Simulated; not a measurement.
## Run report: Ga₂H₂S₂Br₄, single-point calculation

System: Ga₂H₂S₂Br₄.
Method: RKS PBEsol-d4/cc-pVTZ-DK.

The geometry comes from this level: r2SCAN-D4/def2-SVP.

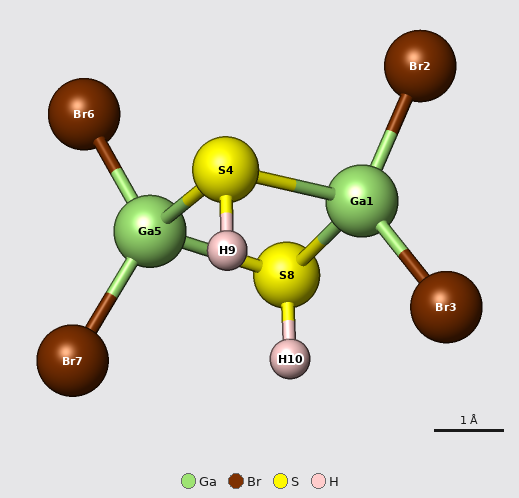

The input geometry (ball-and-stick view, seen at a tilt; atoms are numbered from 1 in the order of the input). Sticks mark near contacts. Bond lengths as drawn: Br–Ga 2.28 to 2.30 Å, Ga–S 2.39 Å and H–S 1.36 Å.

Input file
```yaml
crystal:
  periodic: [false, false, false]
  atoms:
    - {symbol: Ga, position_ang: [0.851580, 1.369004, -0.246803]}
    - {symbol: Br, position_ang: [-0.052136, 3.340541, -0.955341]}
    - {symbol: Br, position_ang: [3.086458, 1.093806, 0.201654]}
    - {symbol: S, position_ang: [-0.411833, 0.587490, 1.628277]}
    - {symbol: Ga, position_ang: [-1.270259, -1.020057, 0.078535]}
    - {symbol: Br, position_ang: [-3.417618, -0.448814, -0.439341]}
    - {symbol: Br, position_ang: [-0.655678, -3.119632, 0.775403]}
    - {symbol: S, position_ang: [0.145704, -0.365695, -1.735240]}
    - {symbol: H, position_ang: [0.575082, -0.227961, 2.076743]}
    - {symbol: H, position_ang: [1.148699, -1.208682, -1.383877]}
basis:
  gaussian: {orbitals: cc-pVTZ-DK}
hamiltonian: {xc: {name: PBEsol}, dispersion: d4}
scf: {omitted_lower_state_checks: [starts]}
```

Machine: 2 CPU threads, shared host.

Run as:
```bash
dft run in.yaml --threads 2 --pin off --events-out ev --progress --plain --max-ram 32768MiB --backend cuda --devices 0, --max-vram 18GiB
```

The program's output
```
Functional definition: PBEsol
  name "PBEsol"
  cite "Perdew et al., Phys. Rev. Lett. 100, 136406 (2008) doi:10.1103/PhysRevLett.100.136406"
  cite "Perdew, Burke & Ernzerhof, Phys. Rev. Lett. 77, 3865 (1996) doi:10.1103/PhysRevLett.77.3865"
  parent pbesol
  exchange = pbesol_x
  correlation = pbesol_c
these checks for a lower state are left out or cut short: starts
2908 factors; their error is unknown
mean field evaluation 1: about -410874.0104 eV, gradient 4.9e1 eV
mean field evaluation 2: about -410871.3983 eV, gradient 6.4e1 eV
mean field evaluation 4: about -410877.4243 eV, gradient 4.5e0 eV
mean field evaluation 8: about -410877.4285 eV, gradient 1.5e-1 eV
mean field evaluation 16: about -410877.4285 eV, gradient 3.7e-5 eV
mean field -410877.42850449 eV, -15099.4669948162 hartree, gradient 3.7e-5 eV, S^2 0.000000; 0 other end points of the search recorded, 0 dependent functions left out
reference -410877.42855308 eV, -15099.4669966017 hartree; 118, 118 occupied and 236, 236 virtual orbitals, 2908 factors
Total energy: -410877.70981988 eV, -15099.4773329660 hartree
Relativity: scalar
Checks for a lower state left out: starts
```

Summary

| quantity | value |
| --- | --- |
| outcome | converged |
| total energy | −410877.7098 eV |
| mean-field energy | −410877.4286 eV |
| dispersion energy | −0.2813 eV |
| SCF solution under orbital rotations | stable |
| wall time | 8.5 s (CPU time 10 s) |
| peak memory | 0.94 GiB |

Hardware: one NVIDIA H100 GPU, with 2 threads of AMD EPYC 7R13. The machine and GPU were shared, and the program was a development build.
